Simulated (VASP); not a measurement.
# How the atoms sit in ScPd₃

ScPd₃, cubic, space group Pm3̄m (No. 221); a = 3.939 Å. The picture shows the structure after relaxing cell and atoms with PBEsol in VASP.

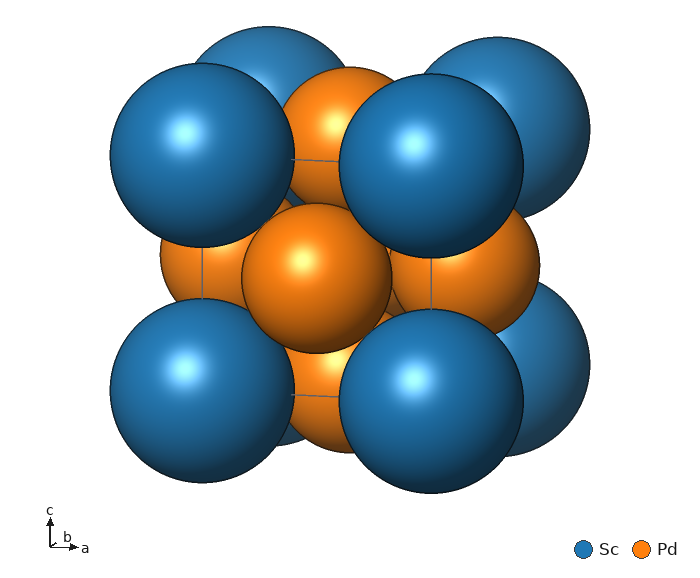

Balls are drawn so that nearest neighbours touch.

Around each Sc lie twelve Pd, at the corners of a regular cuboctahedron, 2.79 Å away. Each Pd has four Sc neighbours, 2.79 Å away, in a flat square.

The conventional cell holds 1 formula unit in 61.1 Å³, which makes a density of 9.90 g/cm³. The relaxed cell's volume is 3.2 % smaller than the measured one.

The run (VASP, cell relaxation, PBEsol, ScPd3, 4 atoms, k-mesh 5×5×5, cutoff 520 eV) took 29 s on 2 MPI ranks of AMD EPYC 7R43 (Zen 3), shared host.
